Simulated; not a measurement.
# F_i in BaSnF₆: formation energy and charge states

An F interstitial, placed in a void with 4 neighbours (F_i) in BaSnF₆ (R3̄), in a supercell of 64 atoms. The total energies were computed with PBEsol. Formation energies are given with chemical potentials of the pure elements. For F this is the F-rich limit, where the defect costs the least; other conditions shift all charge states alike. The solid line is the lowest formation energy, dotted lines continue each charge state, and the slope is the charge.

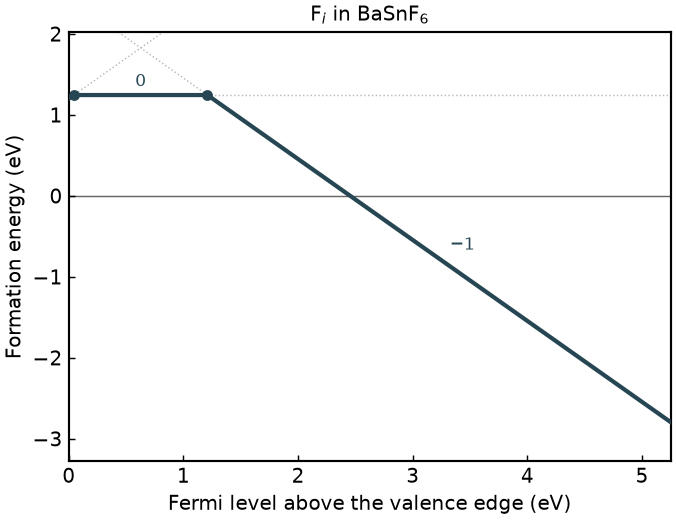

As the Fermi level rises through the gap, the lowest state goes +1 → 0 → −1. The transition levels are ε(+1/0) = 0.04 eV and ε(0/−1) = 1.21 eV, counted from the valence edge. ε(+1/0) lies so close to a band edge that a cell of 64 atoms can't tell it from a shallow level. The formation energy is negative above about 2.5 eV; the crystal would take up the defect until the Fermi level leaves that range.

Charge states from +1 to −1 were run. Only this site was run; in some charge states another one may be lower. Charged states carry corrections for the periodic images and the potential's zero, of up to 0.28 eV. The gap of 5.25 eV is that of PBEsol, which is as a rule too small; with a hybrid functional levels can move by an eV or more too. Whether BaSnF₆ takes this structure at room conditions isn't tested here.

Measured cost of this study's runs, whether or not they are used above, all on 4 threads of Arm Neoverse V1, shared host:

| run | level | formula | atoms | charge | k-mesh | cutoff | runs | wall time |
| --- | --- | --- | --- | --- | --- | --- | --- | --- |
| relaxation of atoms | PBEsol | Ba8Sn8F49 | 65 | -1 | 1×1×1 | 420 eV | 1 | 3.4 min |
| relaxation of atoms | PBEsol, spin-polarised | Ba8Sn8F49 | 65 | 0 | 1×1×1 | 420 eV | 1 | 8.2 min |
| relaxation of atoms | PBEsol | Ba8Sn8F49 | 65 | +1 | 1×1×1 | 420 eV | 1 | 5.6 min |
| relaxation of atoms | PBEsol, spin-polarised | Ba8Sn8F49 | 65 | +1 | 1×1×1 | 420 eV | 1 | 12 min |
| relaxation of atoms and bands | PBEsol | BaSnF6 | 8 | 0 | 2×2×2 | 420 eV | 1 | 4.7 s |
| SCF, from a saved state | PBEsol | Ba8Sn8F49 | 65 | -1 | 2×2×2 | 420 eV | 1 | 2 min |
| SCF, from a saved state | PBEsol, spin-polarised | Ba8Sn8F49 | 65 | 0 | 2×2×2 | 420 eV | 3 | 5.2 to 6.3 min each |
| SCF and fields at the nuclei, from a saved state | PBEsol, spin-polarised | Ba8Sn8F49 | 65 | 0 | 2×2×2 | 420 eV | 1 | 4.3 min |
| SCF, from a saved state | PBEsol | Ba8Sn8F49 | 65 | +1 | 2×2×2 | 420 eV | 1 | 2 min |
| SCF and fields at the nuclei, from a saved state | PBEsol, spin-polarised | Ba8Sn8F49 | 65 | +1 | 2×2×2 | 420 eV | 1 | 4.6 min |
| SCF and bands | PBEsol | BaSnF6 | 8 | 0 | 4×4×4 | 420 eV | 1 | 5 s |
| place-levels (post-processing) | PBEsol | Ba8Sn8F49 | 65 | 0 | – | – | 1 | 0.43 s |

Each time is that of one step. Some steps read the files of earlier runs, which need not all be listed here.
